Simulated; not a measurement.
## Run report: CHFISi (charge +1), single-point calculation

System: CHFISi, charge +1.
Method: RKS wB97M-V/def2-TZVPP.

The geometry comes from this level: PBE0-D4/def2-TZVP.

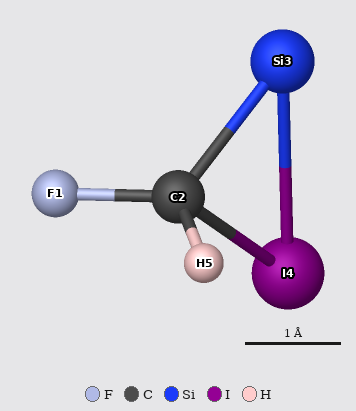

**Figure 1.** The input geometry (ball-and-stick view, seen at a tilt; atoms are numbered from 1 in the order of the input). Bond lengths as drawn: C–F 1.31 Å, C–H 1.09 Å, C–I 2.31 Å, C–Si 1.92 Å and I–Si 2.52 Å.

Input
```yaml
crystal:
  periodic: [false, false, false]
  atoms:
    - {symbol: F, position_ang: [-0.157523, -1.340474, 1.457385]}
    - {symbol: C, position_ang: [0.235139, -0.646947, 0.416667]}
    - {symbol: Si, position_ang: [-0.149864, 1.230223, 0.346679]}
    - {symbol: I, position_ang: [-1.472898, -0.342510, -1.106120]}
    - {symbol: H, position_ang: [1.003825, -1.164284, -0.162726]}
basis:
  gaussian: {orbitals: def2-TZVPP}
total_charge: 1
hamiltonian: {xc: {name: wB97M-V}}
```

Machine: 2 threads of Arm Neoverse V2, 23 GiB of memory available, shared host.

Launch command:
```bash
dft run in.yaml --threads 2 --pin off --events-out ev --progress --plain --max-ram 4352MiB
```

What the program printed
```
Functional definition: wB97M-V
  name "wB97M-V"
  cite "Mardirossian & Head-Gordon, J. Chem. Phys. 144, 214110 (2016) doi:10.1063/1.4952647"
  cite "Becke, J. Chem. Phys. 107, 8554 (1997) doi:10.1063/1.475007"
  cite "Vydrov & Van Voorhis, J. Chem. Phys. 133, 244103 (2010) doi:10.1063/1.3521275"
  # Of w^i u^j: cxij and so on, Table III.
  parameter omega = 0.3/bohr
  parameter cx = 0.15
  parameter cx01 = 1.007
  parameter cx10 = 0.259
  parameter css00 = 0.443
  parameter css04 = -1.437
  parameter css10 = -4.535
  parameter css20 = -3.390
  parameter css43 = 4.278
  parameter cos00 = 1.000
  parameter cos10 = 1.358
  parameter cos20 = 2.924
  parameter cos21 = -8.812
  parameter cos60 = -1.390
  parameter cos61 = 9.142
  parameter b = 6.0
  parameter c = 0.01
  gx(w, u) = 1 - cx + cx01*u + cx10*w
  gss(w, u) = css00 + css04*u^4 + css10*w + css20*w^2 + css43*w^4*u^3
  gos(w, u) = cos00 + cos10*w + (cos20 + cos21*u)*w^2 + (cos60 + cos61*u)*w^6
  exchange = spin_sum(e_x_unif_sr(omega)*gx(b97_w, b97_u_x)) + cx*exact_x_sr(omega) + exact_x_lr(omega)
  correlation = spin_sum(e_c_pw_mod_same_spin*gss(b97_w, b97_u_same))
      + integral(e_c_pw_mod_opposite_spin*gos(b97_w_opposite, b97_u_opposite)) + vv10(b, c)
1075 factors; their error is unknown
211 factors; integrals over basis functions are off by at most 3.5e-5 eV
mean field evaluation 1: about -19731.9274 eV, gradient 6.1e1 eV
mean field evaluation 2: about -19729.4157 eV, gradient 7.7e1 eV
mean field evaluation 4: about -19739.0782 eV, gradient 4.3e0 eV
mean field evaluation 8: about -19739.2830 eV, gradient 5.1e-1 eV
mean field evaluation 16: about -19739.2833 eV, gradient 1.6e-4 eV
mean field -19739.28329812 eV, -725.4052814391 hartree, gradient 4.0e-5 eV, S^2 0.000000; 0 other end points of the search recorded, 0 dependent functions left out
reference -19739.28333777 eV, -725.4052828961 hartree; 27, 27 occupied and 141, 141 virtual orbitals, 1075 factors
Total energy: -19739.28333777 eV, -725.4052828961 hartree
```

Results in brief

```csv
quantity,value
outcome,converged
total energy,−19739.2833 eV
SCF solution under orbital rotations,stable
wall time,9 s (CPU time 17 s)
peak memory,0.47 GiB
```
